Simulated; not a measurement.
# Where BaS has its plasmon

BaS in the cubic space group Fm3̄m, with a = 6.388 Å. The response was computed with r²SCAN, for independent particles, on a mesh of 8 × 8 × 8 k-points, with Gaussian lines of 0.17 eV full width, widened afterwards by a Gaussian of 0.60 eV.

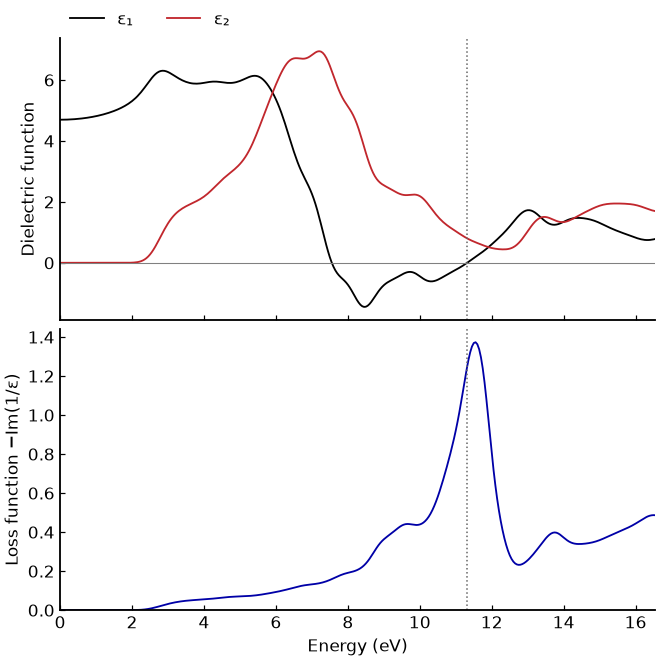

Up to 19 eV, where the spectrum ends, the loss function is highest at 11.6 eV. Close by, at 11.3 eV (dotted), ε₁ rises through zero while ε₂ has fallen to 0.80: the mark of a plasmon. A smaller peak lies at 13.8 eV.

All this is for vanishing momentum transfer. Local fields are left out.

The run (SCF and optical response, r2SCAN, BaS, 2 atoms, k-mesh 6×6×6, cutoff 500 eV, dense mesh 8×8×8) took 6.9 s on 4 threads of AMD EPYC 9R14 (Zen 4), shared host.
